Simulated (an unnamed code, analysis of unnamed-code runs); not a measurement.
# MgH2(010): segregation of In_Mg, part 3 of 3

How does the energy of In_Mg change with depth under the (010) face of MgH2? Model: a cell of 96 host atoms with 1 Mg taken out and 1 In put in, a symmetric slab with vacuum.

unnamed code; plane-wave PAW DFT, PBE; a slab with vacuum, neutral defects.

So far. Step 2 (The clean slab): On a dense mesh the slab's energy differs by under 1 meV an atom, so the sampling is kept; the layers are compared at one sampling, where most of this error should cancel, which was not tested. Step 3 (Does the supercell reconstruct?): Atoms end at most 0.01 Å from the small cell's positions, so the small cell's structure is at least a local minimum.

## (5) Energies and states

Level of this step: plane-wave PAW DFT, PBE, periodic cell with vacuum; single point of a neutral defect in a slab on the structure relaxed with PBE (unnamed code).

Single points on the relaxed structures give the energies, all at one sampling, and show where the defect's states lie.

Input file layer1_M1.point.pbe/input.yaml:

```yaml
crystal:
  lattice:
    - [8.958144, 0.0, 0.0]
    - [0.0, 10.785244, 0.0]
    - [0.0, 0.0, 22.0]
  atoms:
    - { symbol: Mg, position: [0.27364561, 0.41294626, 0.33157835] }
    - { symbol: Mg, position: [0.5043341, 0.33113325, 0.44397172] }
[... 3 atom lines left out ...]
    - { symbol: In, position: [0.51478864, 0.33138722, 0.68731384] }
[... 10 atom lines left out ...]
    - { symbol: H, position: [0.35392776, 0.44404081, 0.63493534] }
[... 5 atom lines left out ...]
    - { symbol: H, position: [0.39239554, 0.17751118, 0.63682355] }
[... 42 atom lines left out ...]
    - { symbol: H, position: [0.6089163, 0.31067319, 0.60132133] }
[... 1 atom line left out ...]
    - { symbol: H, position: [0.63519084, 0.46955397, 0.71061521] }
[... 1 atom line left out ...]
    - { symbol: H, position: [0.6666091, 0.21349953, 0.71277064] }
[... 25 atom lines left out ...]
    - { symbol: H, position: [0.63723928, 0.55860421, 0.59134948] }
basis:
  ecutwfc: 420
  xc_grid: 2
hamiltonian:
  xc: pbe
kpoints:
  mp_grid: { grid: [2, 2, 1] }
magnetization:
  spin_polarized: true
  initial_magnetization: 1
  spin_locking: { lock_magnetization: hard }
scf:
  occupations: { method: fermi_dirac, width: 0.01 }
  max_iter: 100
output:
  forces: true
  eigenvalues: true
  eigenstates: { localisation: true }
  populations: true
  write_density: true
  write_potential: true
  volumetric_format: npy
checkpoint:
  write: "../layer1_M1.point.pbe.run"
  compress: false
  write_wavefunctions: false
  write_every: 100000
```

On the command line:

```sh
dft run input.yaml --threads 4 --pin off --max-ram 18841MiB --backend cpu --events-out ev --progress --plain --runs-dir out
```

Numbers of over 12 decimals in the logs are rounded to 6 here.

The program printed:

```text
[...]
Crystal: 96 atoms, lattice volume = 2125.547 Å³
Basis set: ecut = 420 eV, 41501 PW (Γ), exchange–correlation on 120×150×300 points (8 copies of the dense FFT grid, shifted against one another)
Bands: 290, of which v1, the nominal top of the filled ones, is band 194 counted from 1 (193 counted from 0)
Symmetry: 1 space group operations
[...]
k-points: 4
[...]
Starting moments: Σ|m| = 1 μB on 96 of 96 sites
[...]
SCF iter   1: F=—  HF=-66283.372762 eV  |F-HF|=—  |Δ(HF+E_count)|=         —  Δρ=2.88e-2 (↑2.85e-2 ↓2.88e-2)  dr2=6.94e1  dr2_m=5.65e-2  M=1.000 μB ∫|m|=1.068 μB  β_m=0.30  ethr=3.10e-3  ⟨swp⟩=8.5  Hψ=12223  notcnv=0  defer=328
[...]
SCF iter   9: F=-66259.822543 eV  HF=-66259.822543 eV  |F-HF|=4.80e-10  |Δ(HF+E_count)|=   7.65e-7  Δρ=5.44e-7 (↑5.44e-7 ↓5.25e-7)  dr2=4.57e-8  dr2_m=2.27e-10  M=1.000 μB ∫|m|=1.084 μB  ethr=2.58e-11  ⟨swp⟩=25.0  Hψ=21237  notcnv=0
SCF 1 converged in 9 iterations: F = -66259.822543 eV  dr2 = 4.57e-8
[...]
WARN: The output density's exchange-correlation potential varies sharply where the density is thin. Do not read a vacuum level from v_tot or v_xc, or from such a field of the output density. [...]
SCF converged after 9 iterations
Stability checked in part: among states of this total moment the steps that led to this state did not find it unstable. No probe was made; neither looks for a lower state of another moment (fixed_total_moment; see scf.lower_state_search)
Magnetization: 1.0000 μB (194.0000 up, 193.0000 down)
Absolute magnetization: 1.0744 μB (∫|ρ↑−ρ↓|, with the PAW one-centre terms)
[...]
Per-site moments (μB) at R_I (Å): [(3.899608312904655e-5, 0.758532), (0.00032054, 0.783935), (9.970482479637925e-5, 0.781616), [... 93 left out ...]
Free energy (F): -66259.822543 eV
[...]
Internal energy: -66259.822543 eV  (E = F + TS)
E sigma→0 (E₀):  -66259.822543 eV
Fermi energy:    -0.003269 (↑ 0.512153, ↓ -0.763564) eV
[...]
--- Forces (eV/Å), atoms counted from 1 ---
  atom   1  Mg     0.00107332     0.00127192     0.00368337
  atom   2  Mg     0.00072487    -0.00036512     0.00358193
  [... 3 atoms left out ...]
  atom   6  In     0.01923341     0.01449526    -0.00547995
  [... 1 atom left out ...]
  atom   8  Mg     0.00126165     0.00010324     0.00403882
  [... 8 atoms left out ...]
  atom  17  H      0.00228280     0.00119293     0.00640567
  [... 5 atoms left out ...]
  atom  23  H     -0.00216256     0.00100225    -0.00178788
  [... 29 atoms left out ...]
  atom  53  Mg     0.00093779     0.00512284     0.00440152
  [... 11 atoms left out ...]
  atom  65  H      0.00012073     0.00328360    -0.00371335
  atom  66  H     -0.01035608    -0.00231916     0.00469284
  [... 1 atom left out ...]
  atom  68  H     -0.00441410    -0.00794917    -0.00258379
  [... 1 atom left out ...]
  atom  70  H     -0.00836823    -0.00038481    -0.00088869
  [... 25 atoms left out ...]
  atom  96  H     -0.00571331     0.00131011    -0.00196403
  max |Σ_I F_I| component: 1.21e-4 eV/Å
--- Band table (eV; the first three rows and the last of 8) ---
[...]
[... further k-points left out ...]
--- Löwdin populations: 96 sites ---
  site symbol       q [e]    m [muB]
     0     Mg      8.5701     0.0001
     1     Mg      8.5609     0.0015
  [... 3 atoms left out ...]
     5     In     12.9072     0.5785
  [... 1 atom left out ...]
     7     Mg      8.5423     0.0070
  [... 8 atoms left out ...]
    16      H      1.4917     0.0527
  [... 5 atoms left out ...]
    22      H      1.5235     0.0352
  [... 29 atoms left out ...]
    52     Mg      8.5504     0.0026
  [... 11 atoms left out ...]
    64      H      1.6748     0.0080
    65      H      1.4793    -0.0061
  [... 1 atom left out ...]
    67      H      1.3399     0.0713
  [... 1 atom left out ...]
    69      H      1.3516     0.0597
  [... 25 atoms left out ...]
    95      H      1.6881     0.0044
  spilling = 0.006721 (of n_electrons = 387.000000)
```

Elapsed: 3.4 min, on 4 threads of Arm Neoverse V1, shared host; peak memory 10 GiB.

From eigenstates.tsv, first k-point; energies on the run's zero. The participation number counts the atoms that a state is spread over, of 96; bands count from 0.

```
spin  band  energy (eV)  occupation  participation  largest share on  share
down   187       -2.424        1.00           15.2               H92   0.12
down   188       -2.381        1.00           33.6               H11   0.07
down   189       -2.374        1.00           13.9               H35   0.12
down   190       -2.350        1.00           40.1               H88   0.04
down   191       -1.785        1.00           31.6               H85   0.05
down   192       -1.713        1.00           35.7               H20   0.06
down   193        0.186        0.00            7.6               In6   0.31
down   194        1.225        0.00           50.0               Mg1   0.03
down   195        1.531        0.00           45.6               Mg7   0.05
down   196        1.891        0.00           75.7               H42   0.02
down   197        2.082        0.00           54.0               In6   0.07
  up   188       -2.391        1.00           34.1               H82   0.06
  up   189       -2.375        1.00           12.9               H35   0.11
  up   190       -2.364        1.00           38.0               H64   0.05
  up   191       -1.817        1.00           26.0               H20   0.08
  up   192       -1.735        1.00           28.9               H59   0.06
  up   193       -0.365        1.00            6.4               In6   0.35
  up   194        1.216        0.00           51.1               Mg1   0.03
  up   195        1.506        0.00           45.6               Mg7   0.05
  up   196        1.856        0.00           76.3               In6   0.04
  up   197        1.987        0.00           43.6               In6   0.09
  up   198        2.088        0.00           63.1              Mg79   0.05
```

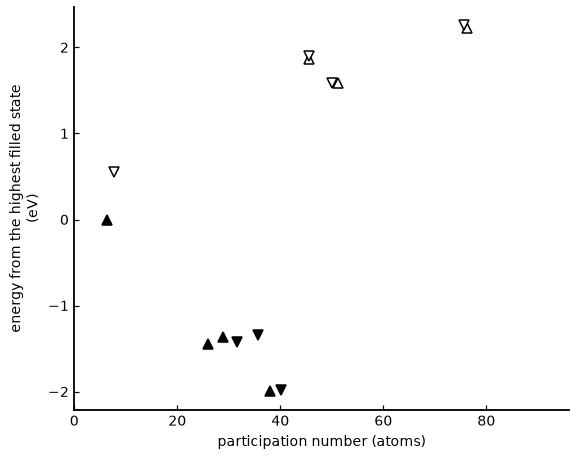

States next to the filling edge at the first k-point: energy against spread. Filled marks are occupied, open marks empty; triangles up and down are the spins.

Under PBE, periodic cell with vacuum at the first k-point of a 2×2×1 Γ-centred mesh, the highest filled state is spin up, spread over 6 of 96 atoms, and the lowest empty one, 0.55 eV above it, is spin down, spread over 8 of 96 atoms.

Löwdin populations of the atoms near the centre, and their excess over far atoms of the same element, which can also hold differences between inequivalent host sites (the log counts sites from 0):

```
atom  distance from the centre (Å)  electrons  excess
 In6                          0.44     12.907       -
 H66                          1.67      1.479  -0.197
 H68                          1.98      1.340  -0.336
 H17                          2.04      1.492  -0.185
 H70                          2.09      1.352  -0.325
 H23                          2.20      1.523  -0.153
 Mg8                          3.01      8.542  -0.024
 H96                          3.09      1.688   0.012
```

The largest moments in the atoms' spheres: H68 0.06, In6 0.05, H70 0.05, H17 0.04, H23 0.03, H65 0.01 μB.

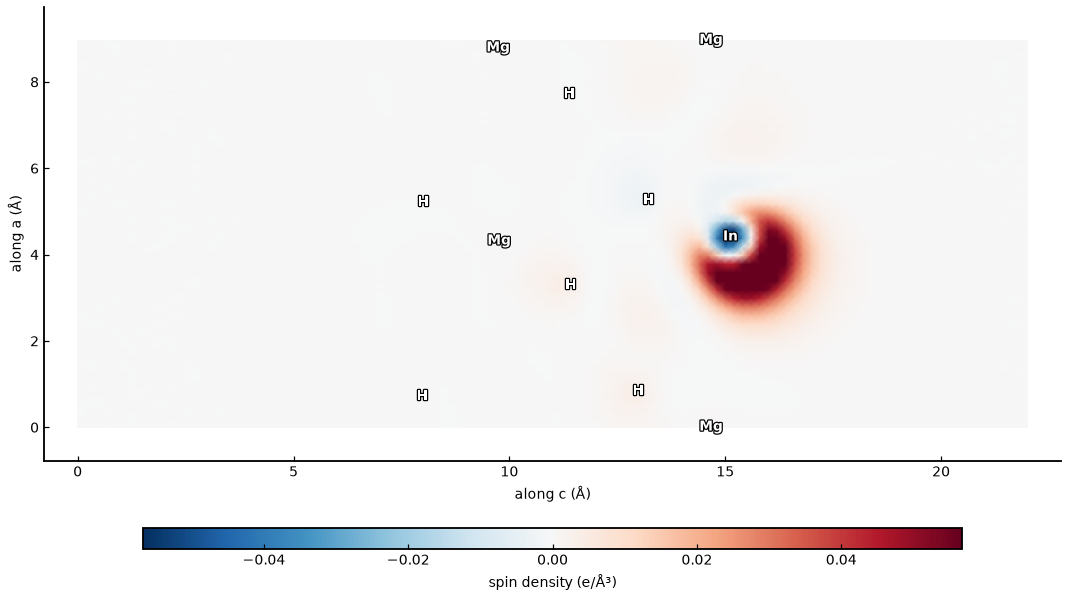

Spin density in the ca plane at fractional y = 0.337, through the centre, with atoms of Mg and In and H within 0.45 Å of it.

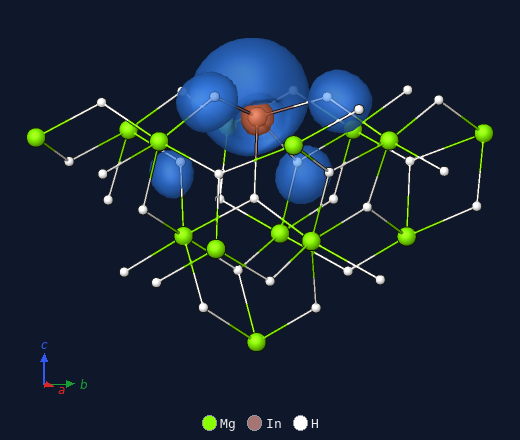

Surfaces of spin density = ±0.017 e/Å³, which hold about 50 % of the integral of its size. The two colours are the two signs. Atoms within 5.5 Å of the centre are drawn.

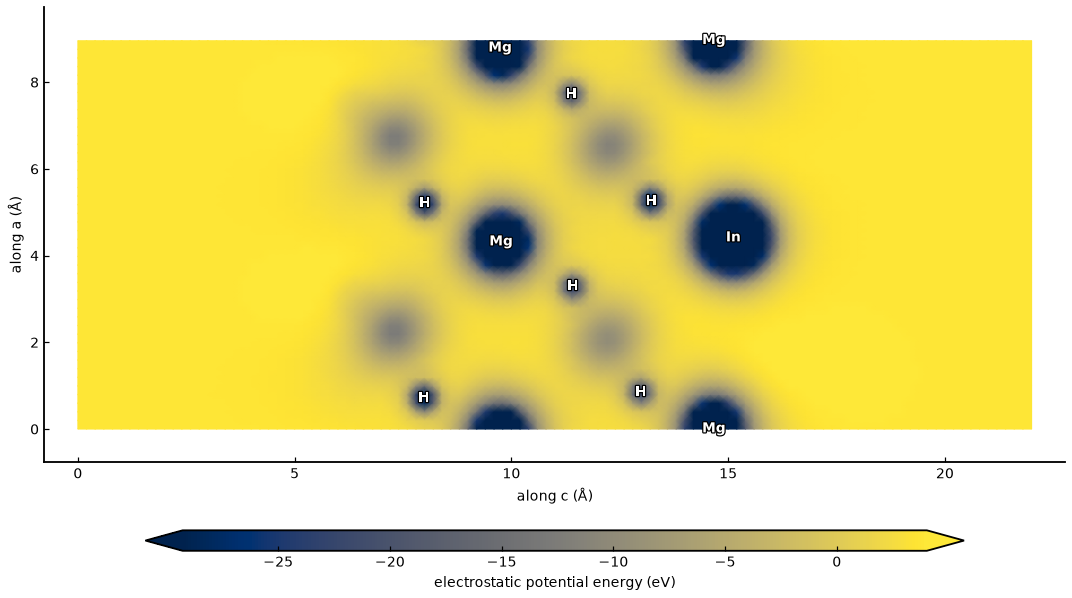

Electrostatic potential energy in the ca plane at fractional y = 0.337, through the centre, with atoms of Mg and In and H within 0.45 Å of it. With pseudopotentials it is smooth inside the atoms' cores, unlike the true potential.

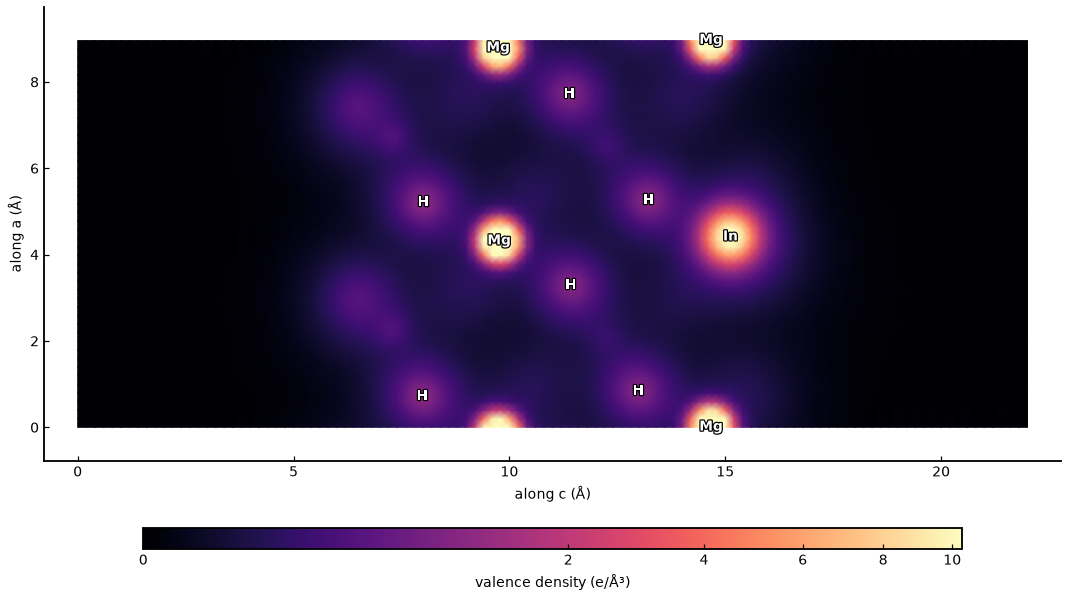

Valence density in the ca plane at fractional y = 0.337, through the centre, with atoms of Mg and In and H within 0.45 Å of it. It is the smooth field of the valence electrons, not physical close to the nuclei. The colour scale is stretched toward low values.

Against the clean slab and Mg (hcp) and In (body-centred tetragonal):

```
layer  depth (Å)  total moment (μB)  formation energy (eV)  against the deepest layer (eV)
    1       0.88                  1                   2.06                           -0.73
    2       3.33                  1                   2.79                            0.00
```

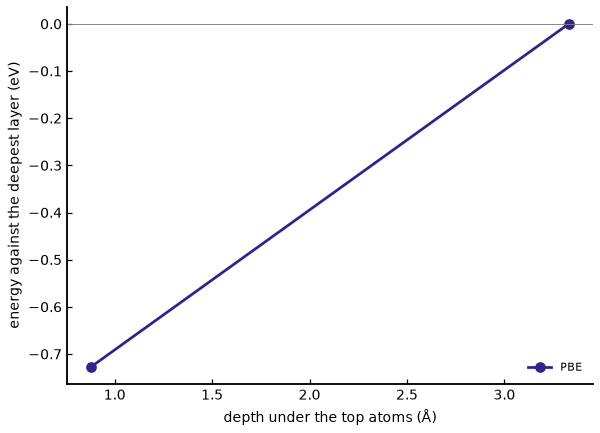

Lowest energy of the defect in each layer, against the deepest one.

## (6) Outcome

```
highest less deepest of the layers obtained (PBE)   : -0.73 eV
layer of the lowest energy (PBE), structures unlike : 1
```

**Reading.** Under PBE In_Mg is 0.73 eV lower in layer 1 than in layer 2, 3.3 Å down. But host atoms moved by over 1.2 Å in layer 2 at 1 μB (1.2 Å): the surface or the defect's shell rebuilt itself there, so the layers are not compared like for like and these differences are no segregation energies. The clean slab's gap at this sampling is 2.97 eV. Limits: neutral states alone; one site a layer, which need not be the same crystallographic site in every layer, at most four layers; one defect on one side of the slab, 9.0 Å from its images and with no dipole correction; the deepest layer of so thin a slab is not yet bulk, and the thickness was not varied; the in-plane lattice is the database's, not relaxed here; no adsorbates, no temperature.

[Logs are printed without paths, hosts, clocks, repeated set-up lines and the standing remarks that a program may print on its own settings, such as how far it seeks lower states.]

[Hosts, paths, dates, database ids (printed as entryN), source tags and the programs' standing remarks are cut or masked in the printed files.]

[Maps of the electrostatic potential energy from the unnamed code leave out the sawtooth potential of an applied field or a dipole correction, so their vacuum need not be flat.]
